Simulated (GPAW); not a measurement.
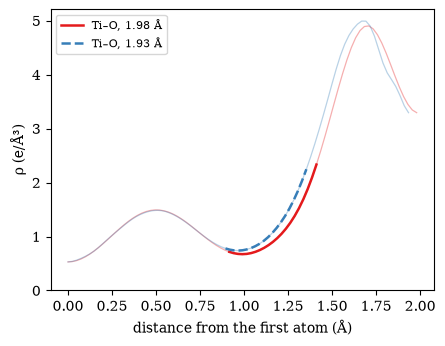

The picture shows: TiO₂. Valence electron density along straight lines between neighbouring atoms. Thin, pale parts lie inside the atomic spheres.

Space group I4₁/amd.

Level of theory: Kohn-Sham DFT of a periodic cell, optB88-vdW, GPAW PAW data sets (gpaw-data 1.2.1) in GPAW 26.7.0.

Core electrons are frozen (PAW), and the valence fields are smoothed inside the atomic spheres.

```cif
data_structure
_symmetry_space_group_name_H-M 'P 1'
_symmetry_Int_Tables_number 1
_cell_length_a 3.7842
_cell_length_b 3.7842
_cell_length_c 9.5146
_cell_angle_alpha 90.000
_cell_angle_beta 90.000
_cell_angle_gamma 90.000
_cell_volume 136.25
loop_
_atom_site_label
_atom_site_type_symbol
_atom_site_fract_x
_atom_site_fract_y
_atom_site_fract_z
_atom_site_occupancy
Ti1 Ti 0.00000 0.50000 0.25000 1
Ti2 Ti 0.50000 0.00000 0.75000 1
Ti3 Ti 0.00000 0.00000 0.00000 1
Ti4 Ti 0.50000 0.50000 0.50000 1
O1 O 0.00000 0.00000 0.79190 1
O2 O 0.50000 0.50000 0.29190 1
O3 O 0.00000 0.50000 0.04190 1
O4 O 0.50000 0.00000 0.54190 1
O5 O 0.00000 0.50000 0.45810 1
O6 O 0.50000 0.00000 0.95810 1
O7 O 0.00000 0.00000 0.20810 1
O8 O 0.50000 0.50000 0.70810 1
```

Q: What can be read from the curves?

A: Ti–O (1.98 Å): the density is about 0.67 e/Å³ at the midpoint.
Ti–O (1.93 Å): ρ at the midpoint is about 0.74 e/Å³.

Run time: the GPAW run behind this (6 atoms in its input) took 5 min of wall time on one thread of Arm Neoverse V1. The host was shared with other jobs, which can slow a run.
